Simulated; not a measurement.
# VO₂ seen along its three axes

VO₂, tetragonal, space group P4₂/mnm (No. 136); a = 4.503 Å and c = 2.761 Å. This is the relaxed structure, by LDA.

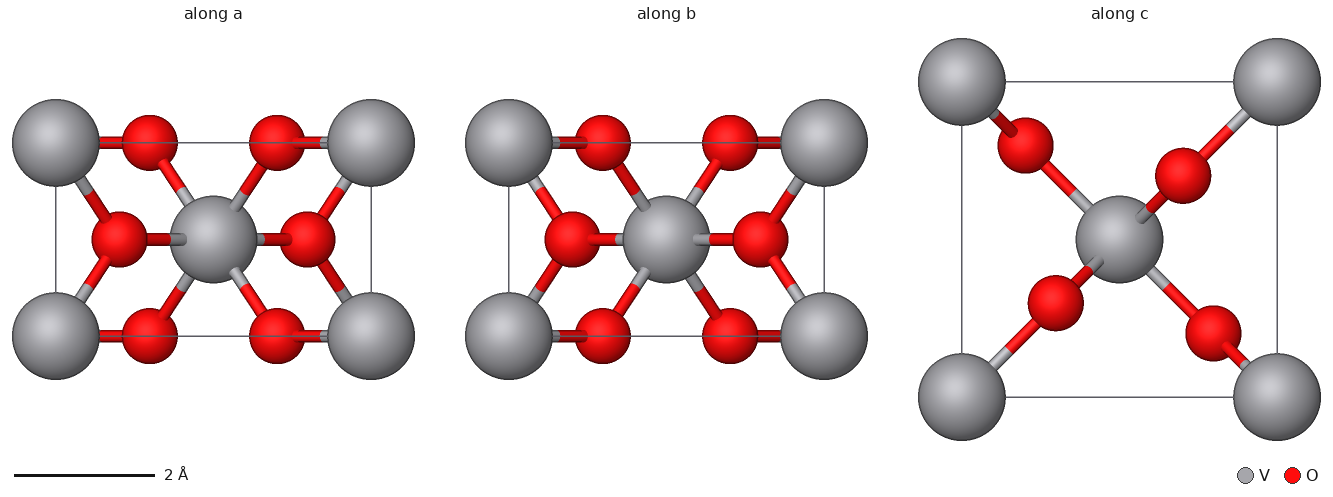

Down c the outline of the cell is a square, 4.50 Å on a side. The other two views show the cell's height c = 2.76 Å.

Atoms that lie behind one another merge in such a view: the 15 balls drawn show at 11 places down a, 11 places down b and 9 places down c.

Cost of the run (cell relaxation, LDA, spin-polarised, VO2, 6 atoms, k-mesh 8×8×10, cutoff 420 eV): 45 s of wall time on 4 threads of Arm Neoverse V2, shared host.
